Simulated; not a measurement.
# Sc_Mg in MgF2 (P4_2/mnm), charge +1

Aim: the structure, spin and electronic states of Sc_Mg in MgF2 (P4_2/mnm) with charge +1. The model is a cell of 72 host atoms with 1 Mg taken out and 1 Sc put in.

Main program and level: unnamed code; plane-wave PAW DFT, PBEsol; relaxation and single points of a defect supercell at fixed charge in a uniform background.

## 1. The starting structure

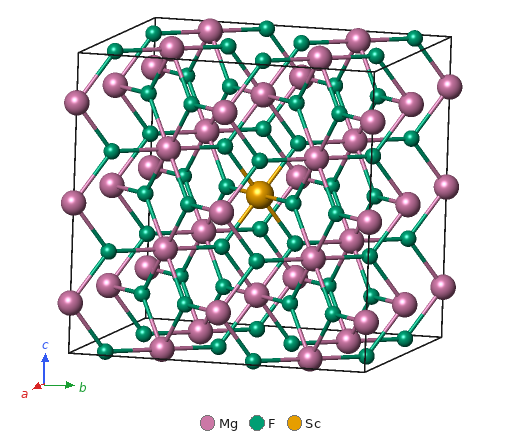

The cell as given, slightly off an axis (magnesium pink, fluorine teal, scandium orange). Some periodic images of atoms are drawn too.

The cell holds 72 atoms: 23 Mg, 48 F and 1 Sc. Cell: a = 9.279 Å, b = 9.279 Å, c = 9.191 Å, α = 90.0°, β = 90.0°, γ = 90.0°. It derives from MgF2 (space group P4_2/mnm). Nearest the centre at fractional (0.500, 0.500, 0.667): Sc68 at 0.00 Å, F15 at 1.99 Å, F71 at 1.99 Å, F28 at 2.00 Å, F54 at 2.00 Å, F34 at 2.00 Å, F48 at 2.00 Å, Mg62 at 3.06 Å. The cell carries charge +1.

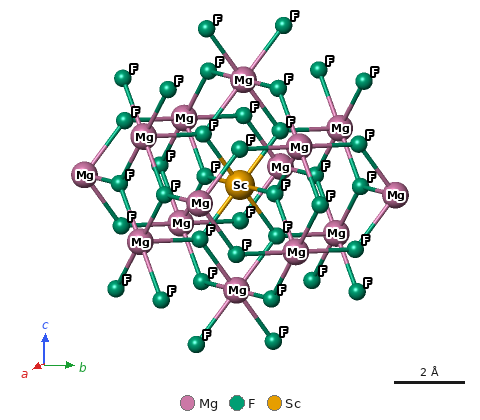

The atoms within 5 Å of the centre.

Screening for the image-charge correction: ε∞ = (2.03, 2.03, 2.06), ε0 = (5.73, 5.73, 4.84), from a response run on this crystal (DFPT, PBEsol) at that run's own cell.

The cell's shortest repeat is 9.2 Å.

## 2. Geometry, PBEsol

Random displacements of about 0.05 Å break the site symmetry at the start, so that the relaxation can reach a distorted minimum if there is one. Forces are taken at one point at (¼, ¼, ¼). The cell holds 1 electron fewer than the neutral one, with a uniform background that keeps it neutral on the whole.

qp1.relax/input.yaml reads:

```yaml
crystal:
  lattice:
    - [9.27873723, 0.0, 0.0]
    - [0.0, 9.27873723, 0.0]
    - [0.0, 0.0, 9.19092355]
  atoms:
    - { symbol: Mg, position: [0.25, 0.25, 0.16666667] }
    - { symbol: Mg, position: [0.0, 0.0, 0.0] }
    - { symbol: F, position: [0.34826869, 0.34826869, 0.0] }
    - { symbol: F, position: [0.40173131, 0.09826869, 0.16666667] }
    - { symbol: F, position: [0.15173131, 0.15173131, 0.0] }
    - { symbol: F, position: [0.09826869, 0.40173131, 0.16666667] }
    - { symbol: Mg, position: [0.25, 0.25, 0.5] }
    - { symbol: Mg, position: [0.0, 0.0, 0.33333333] }
    - { symbol: F, position: [0.34826869, 0.34826869, 0.33333333] }
    - { symbol: F, position: [0.40173131, 0.09826869, 0.5] }
    - { symbol: F, position: [0.15173131, 0.15173131, 0.33333333] }
    - { symbol: F, position: [0.09826869, 0.40173131, 0.5] }
    - { symbol: Mg, position: [0.25, 0.25, 0.83333333] }
    - { symbol: Mg, position: [0.0, 0.0, 0.66666667] }
    - { symbol: F, position: [0.34826869, 0.34826869, 0.66666667] }
    - { symbol: F, position: [0.40173131, 0.09826869, 0.83333333] }
    - { symbol: F, position: [0.15173131, 0.15173131, 0.66666667] }
    - { symbol: F, position: [0.09826869, 0.40173131, 0.83333333] }
    - { symbol: Mg, position: [0.25, 0.75, 0.16666667] }
    - { symbol: Mg, position: [0.0, 0.5, 0.0] }
    - { symbol: F, position: [0.34826869, 0.84826869, 0.0] }
    - { symbol: F, position: [0.40173131, 0.59826869, 0.16666667] }
    - { symbol: F, position: [0.15173131, 0.65173131, 0.0] }
    - { symbol: F, position: [0.09826869, 0.90173131, 0.16666667] }
    - { symbol: Mg, position: [0.25, 0.75, 0.5] }
    - { symbol: Mg, position: [0.0, 0.5, 0.33333333] }
    - { symbol: F, position: [0.34826869, 0.84826869, 0.33333333] }
    - { symbol: F, position: [0.40173131, 0.59826869, 0.5] }
    - { symbol: F, position: [0.15173131, 0.65173131, 0.33333333] }
    - { symbol: F, position: [0.09826869, 0.90173131, 0.5] }
    - { symbol: Mg, position: [0.25, 0.75, 0.83333333] }
    - { symbol: Mg, position: [0.0, 0.5, 0.66666667] }
    - { symbol: F, position: [0.34826869, 0.84826869, 0.66666667] }
    - { symbol: F, position: [0.40173131, 0.59826869, 0.83333333] }
    - { symbol: F, position: [0.15173131, 0.65173131, 0.66666667] }
    - { symbol: F, position: [0.09826869, 0.90173131, 0.83333333] }
    - { symbol: Mg, position: [0.75, 0.25, 0.16666667] }
    - { symbol: Mg, position: [0.5, 0.0, 0.0] }
    - { symbol: F, position: [0.84826869, 0.34826869, 0.0] }
    - { symbol: F, position: [0.90173131, 0.09826869, 0.16666667] }
    - { symbol: F, position: [0.65173131, 0.15173131, 0.0] }
    - { symbol: F, position: [0.59826869, 0.40173131, 0.16666667] }
    - { symbol: Mg, position: [0.75, 0.25, 0.5] }
    - { symbol: Mg, position: [0.5, 0.0, 0.33333333] }
    - { symbol: F, position: [0.84826869, 0.34826869, 0.33333333] }
    - { symbol: F, position: [0.90173131, 0.09826869, 0.5] }
    - { symbol: F, position: [0.65173131, 0.15173131, 0.33333333] }
    - { symbol: F, position: [0.59826869, 0.40173131, 0.5] }
    - { symbol: Mg, position: [0.75, 0.25, 0.83333333] }
    - { symbol: Mg, position: [0.5, 0.0, 0.66666667] }
    - { symbol: F, position: [0.84826869, 0.34826869, 0.66666667] }
    - { symbol: F, position: [0.90173131, 0.09826869, 0.83333333] }
    - { symbol: F, position: [0.65173131, 0.15173131, 0.66666667] }
    - { symbol: F, position: [0.59826869, 0.40173131, 0.83333333] }
    - { symbol: Mg, position: [0.75, 0.75, 0.16666667] }
    - { symbol: Mg, position: [0.5, 0.5, 0.0] }
    - { symbol: F, position: [0.84826869, 0.84826869, 0.0] }
    - { symbol: F, position: [0.90173131, 0.59826869, 0.16666667] }
    - { symbol: F, position: [0.65173131, 0.65173131, 0.0] }
    - { symbol: F, position: [0.59826869, 0.90173131, 0.16666667] }
    - { symbol: Mg, position: [0.75, 0.75, 0.5] }
    - { symbol: Mg, position: [0.5, 0.5, 0.33333333] }
    - { symbol: F, position: [0.84826869, 0.84826869, 0.33333333] }
    - { symbol: F, position: [0.90173131, 0.59826869, 0.5] }
    - { symbol: F, position: [0.65173131, 0.65173131, 0.33333333] }
    - { symbol: F, position: [0.59826869, 0.90173131, 0.5] }
    - { symbol: Mg, position: [0.75, 0.75, 0.83333333] }
    - { symbol: Sc, position: [0.5, 0.5, 0.66666667] }
    - { symbol: F, position: [0.84826869, 0.84826869, 0.66666667] }
    - { symbol: F, position: [0.90173131, 0.59826869, 0.83333333] }
    - { symbol: F, position: [0.65173131, 0.65173131, 0.66666667] }
    - { symbol: F, position: [0.59826869, 0.90173131, 0.83333333] }
  host:
    repeats: [2, 2, 3]
    atoms:
      - { symbol: Mg, position: [0.5, 0.5, 0.5] }
      - { symbol: Mg, position: [0.0, 0.0, 0.0] }
      - { symbol: F, position: [0.69653738, 0.69653738, 0.0] }
      - { symbol: F, position: [0.80346262, 0.19653738, 0.5] }
      - { symbol: F, position: [0.30346262, 0.30346262, 0.0] }
      - { symbol: F, position: [0.19653738, 0.80346262, 0.5] }
total_charge: 1
basis:
  ecutwfc: 420
  xc_grid: 2
hamiltonian:
  xc: pbesol
  pseudopotentials: { kind: paw, paw: { folder: soft_1 }, xc_functional: pbe }
kpoints:
  mp_grid: { grid: [1, 1, 1], shift: [0.25, 0.25, 0.25] }
scf:
  occupations: { method: fixed }
  max_iter: 100
output:
  forces: true
  charged_corrections:
    epsilon: [2.03, 2.03, 2.06]
    static_epsilon: [5.73, 5.73, 4.84]
    defect_position: [0.5, 0.5, 0.666667]
relax:
  f_tol: 0.02
  max_steps: 80
  random_displacement: { amplitude: 0.05, seed: 2064 }
checkpoint:
  write: "../qp1.relax.run"
  compress: false
  write_wavefunctions: true
  write_every: 100000
```

On the command line:

```bash
dft run input.yaml --threads 4 --pin off --max-ram 15073MiB --backend cpu --events-out ev --progress --plain --runs-dir out
```

Numbers of over 12 decimals in the logs are rounded to 6 here.

What it wrote:

```text
[... repeated set-up lines and file paths are left out, and long positions are rounded to six places ...]
Engine: dft, aarch64-unknown-linux-gnu
Pseudopotentials: kind: paw
Pseudopotential: Mg, paw, valence charge 10, recommended cutoff 420 eV (normal), soft_1/Mg.paw
Pseudopotential: F, paw, valence charge 7, recommended cutoff 420 eV (normal), soft_1/F.paw
Pseudopotential: Sc, paw, valence charge 11, recommended cutoff 420 eV (normal), soft_1/Sc.paw
Functional definition: PBEsol
  exchange = pbesol_x
  correlation = pbesol_c
Crystal: 72 atoms, lattice volume = 791.292 Å³
Basis set: ecut = 420 eV, 15483 PW (Γ), exchange–correlation on 128×128×128 points (8 copies of the dense FFT grid, shifted against one another)
Bands: 360, of which v1, the nominal top of the filled ones, is band 288 counted from 1 (287 counted from 0)
Symmetry: 1 space group operations
k-points: 1
Non-local potential: Mg, projectors of the file, l = 0: 3, l = 1: 2, l = 2: 1
Non-local potential: F, projectors of the file, l = 0: 2, l = 1: 2, l = 2: 1
Non-local potential: Sc, projectors of the file, l = 0: 3, l = 1: 2, l = 2: 3, l = 3: 1
PAW form: soft (Blöchl's): semilocal exchange-correlation on the pseudo side does not see the compensation charge
PAW frozen core: Mg, regenerated for the run's functional, and the local potential with it (the file was generated under x = pbe(κ = 0.804, μ = 0.219515), c = pbe(β = 0.066725))
PAW frozen core: F, regenerated for the run's functional, and the local potential with it (the file was generated under x = pbe(κ = 0.804, μ = 0.219515), c = pbe(β = 0.066725))
PAW frozen core: Sc, regenerated for the run's functional, and the local potential with it (the file was generated under x = pbe(κ = 0.804, μ = 0.219515), c = pbe(β = 0.066725))
PAW one-centre angular grid: Mg, 110 points (default); XC on 64 Gauss nodes
PAW one-centre angular grid: F, 110 points (default); XC on 64 Gauss nodes
PAW one-centre angular grid: Sc, 590 points (default); XC on 64 Gauss nodes
Initial density: superposition of atomic densities (chi_scale 0.1, normalization cell, long waves kept (reshape's long-wave potential 0.10 eV rms))
Initial wavefunctions: pseudopotential atomic-orbital guess
Functional: x = pbesol(κ = 0.804, μ = 0.123457), c = pbesol(β = 0.046)
SCF iter   1: F=—  HF=-84663.031402 eV  |F-HF|=—  |Δ(HF+E_count)|=         —  Δρ=1.18e-1  dr2=7.84e1  ethr=3.10e-3  ⟨swp⟩=4.0  Hψ=1059  notcnv=0  defer=69
preconditioner: auto → Resta (q_TF=auto, 2.588 Å⁻¹)  ε∞=3.1  [insulator: Δε(μ)=2.115 eV  Ē_g=17.754 eV  n_scr=250 (ndim 8)  ℏωp=25.9 eV  f_vac=0.003  ε∞_Penn≈3.1]
SCF iter   2: F=—  HF=-84640.711905 eV  |F-HF|=—  |Δ(HF+E_count)|=    2.23e1  Δρ=5.04e-2  dr2=1.73e1  ethr=3.10e-3  ⟨swp⟩=3.0  Hψ=661  notcnv=0  defer=69
SCF iter   3: F=—  HF=-84637.499227 eV  |F-HF|=—  |Δ(HF+E_count)|=    3.21e0  Δρ=2.15e-2  dr2=4.04e0  ethr=3.01e-3  ⟨swp⟩=2.0  Hψ=498  notcnv=0  defer=65
SCF iter   4: F=—  HF=-84636.603445 eV  |F-HF|=—  |Δ(HF+E_count)|=   8.96e-1  Δρ=7.37e-3  dr2=3.35e-1  ethr=7.02e-4  ⟨swp⟩=2.0  Hψ=575  notcnv=0  defer=69
SCF iter   5: F=—  HF=-84636.571098 eV  |F-HF|=—  |Δ(HF+E_count)|=   3.23e-2  Δρ=3.10e-3  dr2=5.58e-2  ethr=5.82e-5  ⟨swp⟩=2.0  Hψ=489  notcnv=0  defer=69
SCF iter   6: F=—  HF=-84636.573862 eV  |F-HF|=—  |Δ(HF+E_count)|=   2.76e-3  Δρ=9.58e-4  dr2=5.07e-3  ethr=9.70e-6  ⟨swp⟩=3.0  Hψ=583  notcnv=0  defer=70
SCF iter   7: F=—  HF=-84636.579920 eV  |F-HF|=—  |Δ(HF+E_count)|=   6.06e-3  Δρ=2.23e-4  dr2=3.62e-4  ethr=8.80e-7  ⟨swp⟩=2.0  Hψ=561  notcnv=0  defer=70
SCF iter   8: F=—  HF=-84636.580212 eV  |F-HF|=—  |Δ(HF+E_count)|=   2.92e-4  Δρ=8.21e-5  dr2=3.44e-5  ethr=6.29e-8  ⟨swp⟩=2.0  Hψ=567  notcnv=0  defer=70
SCF iter   9: F=—  HF=-84636.580253 eV  |F-HF|=—  |Δ(HF+E_count)|=   4.13e-5  Δρ=5.82e-5  dr2=1.50e-5  ethr=1.74e-9  ⟨swp⟩=4.0  Hψ=1135  notcnv=0
SCF iter  10: F=-84636.580252 eV  HF=-84636.580252 eV  |F-HF|=5.28e-7  |Δ(HF+E_count)|=   9.80e-7  Δρ=7.23e-6  dr2=3.58e-7  ethr=1.74e-9  ⟨swp⟩=4.0  Hψ=927  notcnv=0
SCF 1 converged in 10 iterations: F = -84636.580252 eV  dr2 = 3.58e-7
  greatest PAW one-centre occupation: 1.000 electrons in one spin orbital (limit 2), on the Mg atom at site 18 (counted from 0), in its partial waves of l = 0
relax step   1: F+E_penalty+E_count = -84636.58025243 eV  Δ(F+E_penalty+E_count) = +0.000e0 eV  max|allowed force component| = 1.709e0 eV/Å  Δτ_max = 0.0000 Å  (10 SCF iters, dr2 threshold 1.00e-5 eV, accepted)
[... the SCF cycles and remarks between the steps are left out from here to the last step ...]
relax step   2: F+E_penalty+E_count = -84637.29204760 eV  Δ(F+E_penalty+E_count) = -7.118e-1 eV  max|allowed force component| = 8.626e-1 eV/Å  Δτ_max = 0.0543 Å  (5 SCF iters, dr2 threshold 1.00e-4 eV, accepted)
relax step   3: F+E_penalty+E_count = -84637.80508601 eV  Δ(F+E_penalty+E_count) = -5.130e-1 eV  max|allowed force component| = 1.527e-1 eV/Å  Δτ_max = 0.0857 Å  (6 SCF iters, dr2 threshold 4.65e-5 eV, accepted)
relax step   4: F+E_penalty+E_count = -84637.81182968 eV  Δ(F+E_penalty+E_count) = -6.744e-3 eV  max|allowed force component| = 7.876e-3 eV/Å  Δτ_max = 0.0139 Å  (5 SCF iters, dr2 threshold 1.46e-6 eV, accepted)
iter 1 solved again at ethr=7.62e-11 eV; its pass at ethr=3.10e-3 eV (dr2=4.39e-7 eV) is discarded
SCF iter   1: F=—  HF=-84637.811767 eV  |F-HF|=—  |Δ(HF+E_count)|=         —  Δρ=9.50e-6  dr2=4.40e-7  ethr=7.62e-11  ⟨swp⟩=1.0  Hψ=874  notcnv=0  defer=63
SCF iter   2: F=—  HF=-84637.811830 eV  |F-HF|=—  |Δ(HF+E_count)|=   6.24e-5  Δρ=5.42e-6  dr2=1.75e-7  ethr=7.62e-11  ⟨swp⟩=2.0  Hψ=585  notcnv=0  defer=63
SCF iter   3: F=-84637.811830 eV  HF=-84637.811830 eV  |F-HF|=1.31e-8  |Δ(HF+E_count)|=   7.99e-8  Δρ=2.61e-6  dr2=2.95e-8  ethr=1.74e-11  ⟨swp⟩=4.0  Hψ=995  notcnv=0
SCF 5 converged in 3 iterations: F = -84637.811830 eV  dr2 = 2.95e-8
relax step   5: F+E_penalty+E_count = -84637.81182974 eV  Δ(F+E_penalty+E_count) = -5.159e-8 eV  max|allowed force component| = 7.886e-3 eV/Å  Δτ_max = 0.0000 Å  (3 SCF iters, accepted)
NSCF: frozen V_eff on 1 k-points
the band table was solved once a step of the walk had ended and its energy, with any forces and stress, was formed, with the checks that follow a solve (1496 applications of the Hamiltonian). They found nothing against the state; [...]
SCF converged after 3 iterations
Free energy (F): -84637.811830 eV
Harris-Foulkes:  -84637.811830 eV  (|F-HF|=1.31e-8)
Internal energy: -84637.811830 eV  (E = F + TS)
E sigma→0 (E₀):  -84637.811830 eV
Fermi energy:    2.305851 eV
--- Per-component energies (eV) ---
  E_band       = -9689.310567
  E_kinetic    = 11373.790172
  E_local      = -65422.517314  (includes V_loc(G=0)·N_el)
  E_nonlocal   = 8829.941171
  E_hartree    = 22896.132027
  E_xc         = -4359.256193
  E_vxc        = -5625.574145  (∫ρ·V_xc dr)
  E_paw        = -17148.543763  (= ΣΔE_a)
  E_vpaw       = -4637.252204  (= ΣTr[D̂ρ^β])
  E_aug_tail   = 0.030768  (compensation charges beyond the density's cutoff)
  E_ewald      = -40810.908804
  E_core_change = 3.520106  (= ΣΔE_core)
  E_smearing   = -0.000000  (= −TS)
  E_closure    = 0.000000  (closes the sum)
  E_deformation_potential = 13.045186  (in the stress; not in F)
  Σ components = -84637.811830   (vs F -84637.811830, Δ=0.00e0)
--- Forces (eV/Å), atoms counted from 1 ---
  atom   1  Mg    -0.00037876    -0.00063329    -0.00020470
  atom   2  Mg     0.00040930     0.00005698    -0.00083572
  [... 12 atoms left out ...]
  atom  15  F     -0.00658329    -0.00677701    -0.00002531
  [... 12 atoms left out ...]
  atom  28  F      0.00075660    -0.00028656    -0.00787567
  [... 5 atoms left out ...]
  atom  34  F      0.00075903    -0.00069005     0.00788546
  atom  35  F      0.00100877    -0.00056311     0.00006101
  [... 12 atoms left out ...]
  atom  48  F     -0.00022350     0.00033914    -0.00776495
  [... 5 atoms left out ...]
  atom  54  F     -0.00057404     0.00027964     0.00767143
  [... 1 atom left out ...]
  atom  56  Mg     0.00040642    -0.00063748    -0.00266345
  [... 5 atoms left out ...]
  atom  62  Mg    -0.00000479    -0.00015077     0.00253673
  [... 5 atoms left out ...]
  atom  68  Sc    -0.00125507     0.00195203     0.00038421
  [... 2 atoms left out ...]
  atom  71  F      0.00703271     0.00686780    -0.00030984
  [... 1 atom left out ...]
  max |Σ_I F_I| component: 5.59e-5 eV/Å
--- Charged-cell corrections in eV (Makov–Payne, q = +1.000 e, ε = [5.730, 5.730, 4.840]) ---
  F (periodic)     = -84637.811830  (uncorrected; the corrections below are reported, never added to it)
  E_corr1          = +0.406973  (monopole, q²α_M/2ε̄L, of the cell on which ε is isotropic)
  F Makov-Payne    = -84637.404857  (F + E_corr1; no measured alignment; for a localised charge, not one spread in a band: unchecked)
  no potential alignment in this run, which stands beside a crystal: run the host's input off dft write-host-input, and read the two finished runs by dft place-levels (neither reads a slab, a wire or a sheet, whose cell leaves a vacuum)
--- Band table (eV) ---
  k-point 0: bands = ["-68.3058", "-68.3039", "-68.0781", "-68.0779", [... 352 left out ...] "17.8614", "17.8845", "17.8929", "17.9488"]
--- Relaxed structure (5 steps of the walk, 5 accepted, 0 SCFs on fresh bases) ---
  F+E_penalty+E_count = -84637.81182974 eV   max|allowed force component| = 7.886e-3 eV/Å
  atoms:
    - { symbol: Mg, position: [0.251210, 0.251394, 0.166194] }
    - { symbol: Mg, position: [0.000516, 0.000702, 0.001255] }
    [... 12 atoms left out ...]
    - { symbol: F, position: [0.347869, 0.348014, 0.666203] }
    [... 12 atoms left out ...]
    - { symbol: F, position: [0.402162, 0.599039, 0.498236] }
    [... 5 atoms left out ...]
    - { symbol: F, position: [0.402164, 0.599054, 0.834148] }
    - { symbol: F, position: [0.155767, 0.650552, 0.666198] }
    [... 12 atoms left out ...]
    - { symbol: F, position: [0.598912, 0.402314, 0.498172] }
    [... 5 atoms left out ...]
    - { symbol: F, position: [0.598921, 0.402330, 0.834230] }
    [... 1 atom left out ...]
    - { symbol: Mg, position: [0.500502, 0.500728, 0.005830] }
    [... 5 atoms left out ...]
    - { symbol: Mg, position: [0.500526, 0.500704, 0.326566] }
    [... 5 atoms left out ...]
    - { symbol: Sc, position: [0.500580, 0.500632, 0.666196] }
    [... 2 atoms left out ...]
    - { symbol: F, position: [0.653195, 0.653359, 0.666203] }
    [... 1 atom left out ...]
```

Wall time 65 s (4 threads of Arm Neoverse V1, shared host); peak memory 1.9 GiB.

The steps of the relaxation:

| step | energy less that of the first step (eV) | largest force component (eV/Å) |
| --- | --- | --- |
| 1 | 0.0000 | 1.7089 |
| 2 | -0.7118 | 0.8626 |
| 3 | -1.2248 | 0.1527 |
| 4 | -1.2316 | 0.0079 |
| 5 | -1.2316 | 0.0079 |

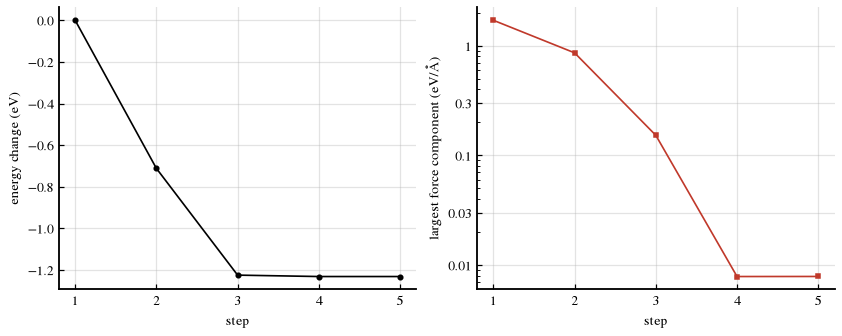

Energy and largest force along the relaxation.

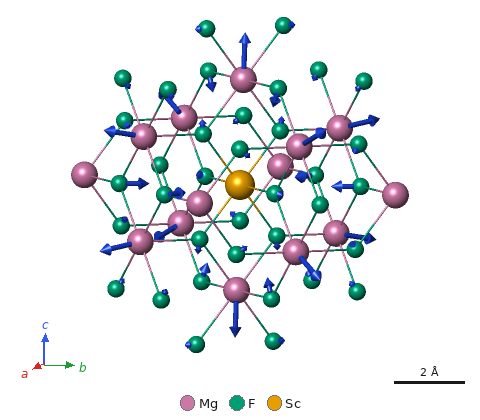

Displacements in the relaxation from the typed sites near the centre, exaggerated, the mean shift taken out; the longest in the cell stands for 0.07 Å.

The atoms that moved most (Å, from the sites as typed, ahead of the random displacement, the mean shift of all atoms taken out):

| atom | dx | dy | dz | length |
| --- | --- | --- | --- | --- |
| Mg13 | -0.045 | -0.045 | 0.029 | 0.070 |
| Mg7 | -0.045 | -0.045 | -0.029 | 0.070 |
| Mg67 | 0.045 | 0.045 | 0.029 | 0.070 |
| Mg61 | 0.045 | 0.045 | -0.029 | 0.070 |
| Mg56 | 0.000 | 0.000 | 0.058 | 0.058 |
| Mg62 | 0.000 | 0.000 | -0.058 | 0.058 |
| Mg43 | 0.040 | -0.040 | -0.010 | 0.057 |
| Mg49 | 0.040 | -0.040 | 0.010 | 0.057 |

The largest force component ends at 0.0079 eV/Å, within the tolerance of 0.02 eV/Å. The energy fell by 1.23 eV, counted from the randomly displaced start.

Neighbours of Sc68 at the end:

| atom | distance (Å) |
| --- | --- |
| F15 | 2.003 |
| F71 | 2.003 |
| F48 | 2.012 |
| F54 | 2.012 |
| F28 | 2.013 |
| F34 | 2.013 |
| Mg62 | 3.122 |
| Mg56 | 3.122 |

(Part 1 of 2 ends here.)

[Logs are printed without paths, hosts, clocks, repeated set-up lines and the standing remarks that a program may print on its own settings, such as how far it seeks lower states.]

[Hosts, paths, dates, database ids (printed as entryN), source tags and the programs' standing remarks are cut or masked in the printed files.]

[A defect's name tells the site on which it was built; relaxed atoms can leave that site.]

[For some hosts the program warned that the k-mesh of the response run may be too coarse for force constants and the static dielectric constant; such warnings are not shown here.]
